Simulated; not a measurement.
## Single-point calculation of C5Ge

The run: single-point calculation of C5Ge. Method and program: RKS SPW92/6-31G.

Some settings of this run were made unusual or wrong on purpose. The geometry comes from this level: PBE-D4/def2-SVP.

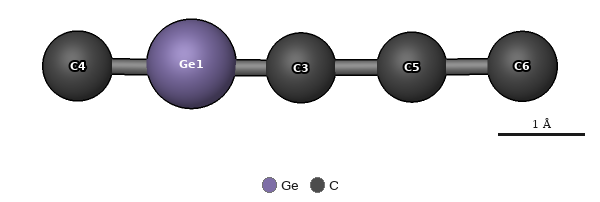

The structure (ball-and-stick view, seen on its broad side; atoms are numbered from 1 in the order of the input). Sticks mark near contacts. Bond lengths as drawn: C–C 1.29 to 1.31 Å and C–Ge 0.05 Å.

The input
```yaml
crystal:
  periodic: [false, false, false]
  atoms:
    - {symbol: Ge, position_ang: [0.887407, -1.608592, -0.835391]}
    - {symbol: C, position_ang: [0.887407, -1.608592, -0.885391]}
    - {symbol: C, position_ang: [0.315059, -0.576850, -0.326493]}
    - {symbol: C, position_ang: [1.480778, -2.644276, -1.429580]}
    - {symbol: C, position_ang: [-0.249564, 0.448494, 0.238831]}
    - {symbol: C, position_ang: [-0.812132, 1.469246, 0.802544]}
basis:
  gaussian: {orbitals: 6-31G}
hamiltonian: {xc: {name: SPW92}, pseudopotentials: {relativity: none}}
```

Run as:
```bash
dft run in.yaml --threads 4 --pin off --events-out ev --progress --plain --max-ram 4787MiB
```

Log
```
Functional definition: SPW92
  name "SPW92"
  cite "Dirac, Proc. Camb. Phil. Soc. 26, 376 (1930) doi:10.1017/S0305004100016108"
  cite "Slater, Phys. Rev. 81, 385 (1951) doi:10.1103/PhysRev.81.385"
  cite "Perdew & Wang, Phys. Rev. B 45, 13244 (1992) doi:10.1103/PhysRevB.45.13244"
  exchange = slater_x
  correlation = pw_c
890 factors; integrals over basis functions are off by at most 1.8e-4 eV
mean field evaluation 1: about -23752.5394 eV, gradient 1.3e2 eV
mean field evaluation 2: about -23694.8214 eV, gradient 1.5e2 eV
mean field evaluation 4: about -23767.8121 eV, gradient 3.9e1 eV
mean field evaluation 8: about -23771.4116 eV, gradient 4.8e0 eV
mean field evaluation 16: about -23766.4115 eV, gradient 2.0e-3 eV
a density is far from that of the atoms, so the factors are made again for it
1028 factors; integrals over basis functions are off by at most 2.8e-5 eV
mean field -23766.41138609 eV, -873.3995089867 hartree, gradient 2.3e-5 eV, S^2 0.000000; 0 other end points of the search recorded, 0 dependent functions left out
reference -23766.41141783 eV, -873.3995101530 hartree; 31, 31 occupied and 43, 43 virtual orbitals, 1028 factors
Total energy: -23766.41141783 eV, -873.3995101530 hartree
```

What the run reported

```csv
quantity,value
outcome,converged
total energy,−23766.4114 eV
SCF solution under orbital rotations,stable
hardware,"4 threads of Arm Neoverse V2, 23 GiB of memory available, shared host"
wall time,1.6 s (CPU time 5.6 s)
peak memory,0.13 GiB
```

What went wrong

The input was spoiled on purpose: two atoms are placed far too close. The run converged all the same; its numbers are those of the faulty input and shouldn't be used.
